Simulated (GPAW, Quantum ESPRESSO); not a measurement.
The Si K edge of atom 5 in SiS2 (I-42d), with 4 S at 2.13 Å (distorted tetrahedral, site symmetry -4), was computed in 2 ways: full core hole (charged cell) and no core hole. Program and functional: Quantum ESPRESSO XSpectra, LDA, Lorentzian half width 0.3 eV up to 4 eV, rising linearly to 2.5 eV at 25 eV; cells of 6 atoms.

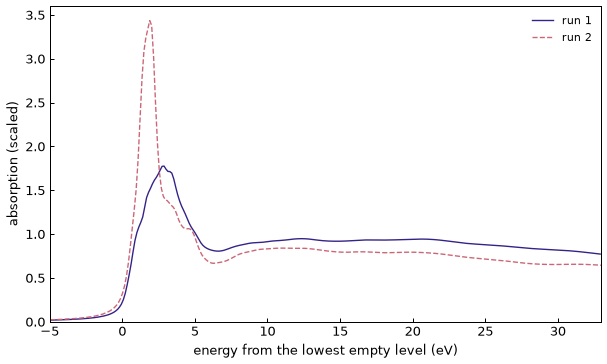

Each run is counted from its own lowest empty level or Fermi level and scaled to a mean of 1 over its first 20 eV. (XSpectra's own axis starts at xe0, in the gap; it has been shifted.)

Q: Which run is which?

Run 1: no core hole (area from −2 to 6 eV 7.4, main maxima 2.9 eV (1.78) and 12.4 eV (0.95)). Run 2: full core hole (charged cell) (area from −2 to 6 eV 9.2, main maxima 1.9 eV (3.44) and 11.1 eV (0.84)). With each curve scaled to its own mean, the area from −2 to 6 eV with the hole is 9.2 against 7.4, and the centre of weight from −1 to 20 eV moves by -1.1 eV: the hole pulls the absorber's empty states down.

Measured cost of this study's runs, whether or not they are used above (LDA, SiS2, 6 atoms, cutoff 47 Ry), on shared hosts:

| program | run | k-mesh | core hole | hardware | wall time |
| --- | --- | --- | --- | --- | --- |
| Quantum ESPRESSO's pw.x | SCF | 7×7×7 | – | 4 MPI ranks of Arm Neoverse V2 | 18 s |
| Quantum ESPRESSO's xspectra.x | a stored spectrum broadened anew | 6×6×6 | – | 1 thread of Arm Neoverse V2 | 5.8 s |
| Quantum ESPRESSO's pw.x | SCF | 4×4×4 | FCH | 4 MPI ranks of Arm Neoverse V2 | 7.6 s |
| Quantum ESPRESSO's xspectra.x | a stored spectrum broadened anew | 5×5×5 | FCH | 1 thread of Arm Neoverse V2 | 3.7 s |

Each time is that of one step. Some steps read the files of earlier runs, which need not all be listed here.

[Hosts, paths, dates, database ids (printed as entryN), source tags and the programs' standing remarks are cut or masked in the printed files.]

[Lists of maxima count a maximum above −3 eV only where it reaches 4 % of the highest in the window and stands out from its surroundings by 2 % of it (1.5 % where it reaches 55 %); shoulders and weaker maxima are passed over, and of the rest the first, up to two pre-edge ones and the few strongest are named.]

[This study's Quantum ESPRESSO runs used version 7.5.]
